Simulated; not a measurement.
# YF₃: what the fields show

```xyz
16
Lattice="6.3537 0.0000 0.0000 0.0000 6.8545 0.0000 0.0000 0.0000 4.3953" Properties=species:S:1:pos:R:3 pbc="T T T"
Y     2.3337    1.7136    0.2598
Y     0.8431    5.1409    2.4574
Y     5.5106    1.7136    1.9379
Y     4.0200    5.1409    4.1355
F     3.3211    1.7136    2.5976
F     6.2095    5.1409    0.4000
F     0.1442    1.7136    3.9953
F     3.0326    5.1409    1.7977
F     1.0496    0.4407    1.6504
F     2.1272    6.4138    3.8481
F     4.2265    2.9865    0.5472
F     5.3041    3.8680    2.7449
F     5.3041    6.4138    2.7449
F     4.2265    0.4407    0.5472
F     2.1272    3.8680    3.8481
F     1.0496    2.9865    1.6504
```

Space group Pnma.

All numbers below come from DFT r2SCAN, scalar-relativistic, plane waves, PAW.

Core electrons are frozen (PAW), and the valence fields are smoothed inside the atomic spheres.

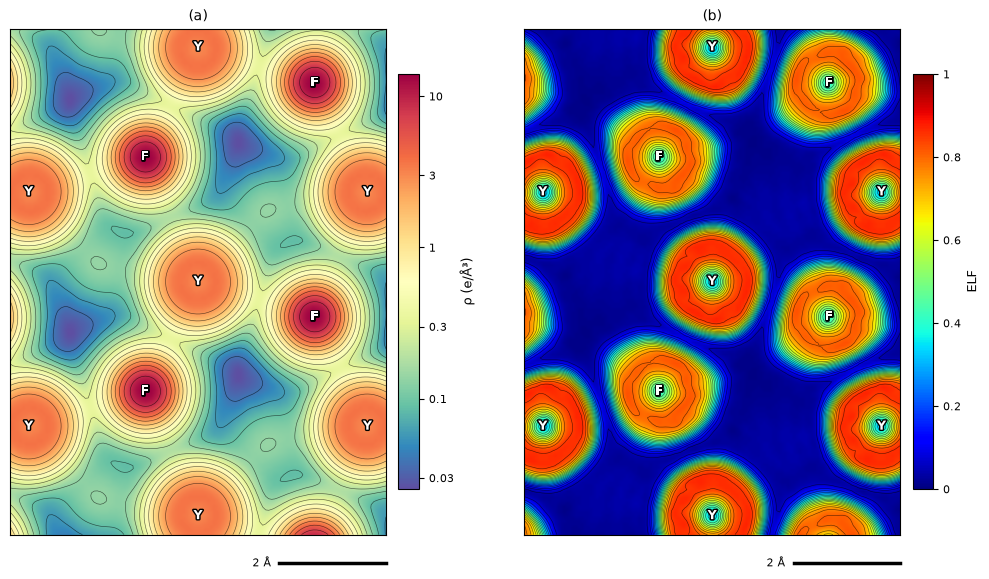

Figure 1. (a) valence pseudo-density; (b) ELF on the (010) plane of the conventional cell.

### What do the fields say about this system?

The section cuts through Y and F sites.
Y–F (2.28 Å): ρ at the midpoint is about 0.36 e/Å³; the ELF peaks at about 0.80 in the valence shell of F, 0.6 Å from its nucleus, and drops to about 0.10 between the two atoms: a largely ionic contact.
Y–F (2.54 Å): the density is about 0.19 e/Å³ at the midpoint; the ELF is about 0.05 at the midpoint: an ionic contact with no shared pair.
Between the atoms the lowest density in this plane is 0.03 e/Å³.
The features right at Y lie inside the PAW spheres, where the map follows smoothed inner orbitals and isn't to be read closely.

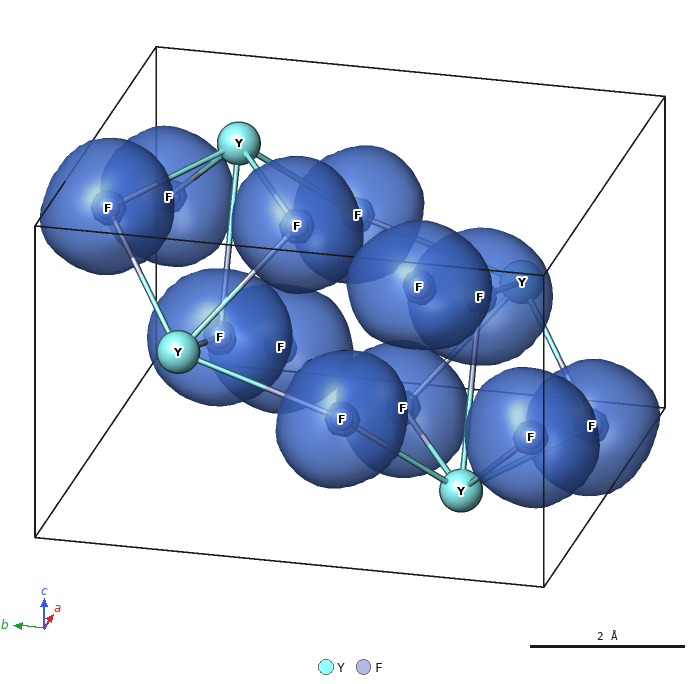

Figure 2. Isosurface of the electron localisation function at 0.6 (blue), seen at an oblique angle. Core shells and regions of very low density are left out. Sticks mark near contacts.

### Identify the bonds, lone pairs and shells in this picture.

At this value the surface marks out twelve regions wrapped around F (the valence shell of each), counted in one cell of 16 atoms. Any copies at cell faces, edges or corners count once.

### Does the calculation make it a metal, or give it a gap?

It is gapped, with a Kohn–Sham gap of 8.7 eV on the k-point mesh (the band edges may lie off the mesh, which would make the gap smaller).

Run time: the r2SCAN single point behind this (16 atoms in its input) took 16 s (wall time) on 4 threads of virtual AMD Turin (Zen 5), with a peak memory of 1.4 GiB. Command: `dft run input.yaml --threads 4 --pin off --max-ram 10240MiB --backend cpu --events-out ev --progress --plain --runs-dir out`. The host was shared, so the time is rough. The program was a development build.
